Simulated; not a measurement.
# Th vacancy in ThCl₄: how the atoms around it move

A Th vacancy in ThCl₄, a crystal with space group I4₁/amd: charge state −1, in a supercell of 39 atoms whose total spin moment was set to 3 μB. The atoms were relaxed with PBEsol.

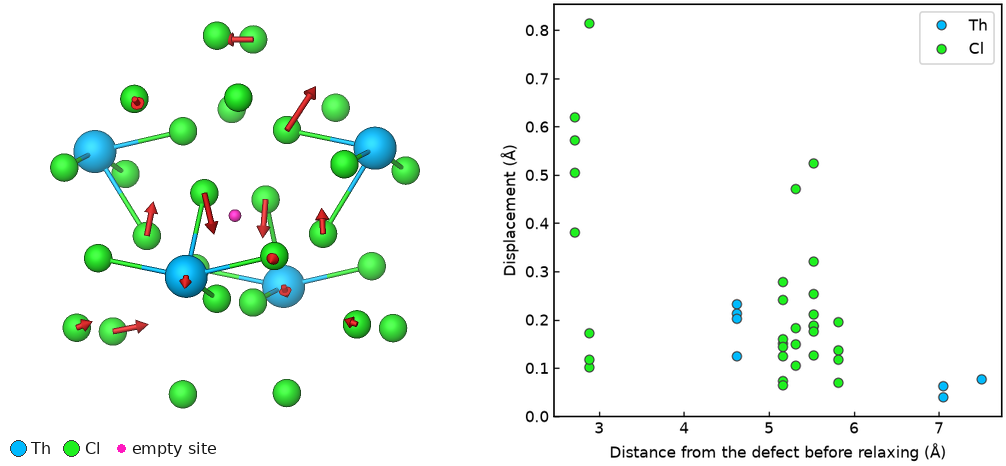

Left: the surroundings of the defect before relaxing, with arrows 2 times as long as the displacements. Right: how far each atom moves.

The nearest neighbours of the empty site are eight Cl. Some of them move toward it and others away: Cl from 2.71–2.89 Å to 2.49–3.60 Å. Most of their motion is sideways: the closest two of them approach each other from 3.13 to 2.60 Å. The largest displacement is 0.81 Å; beyond 5.6 Å, half the shortest distance between a defect and its periodic image, no atom moves by more than 0.20 Å.

Run time: 7.2 min on 4 threads of Arm Neoverse V1, shared host (relaxation of atoms, PBEsol, spin-polarised, Th7Cl32, 39 atoms, charge -1, k-mesh 1×1×1, cutoff 420 eV).
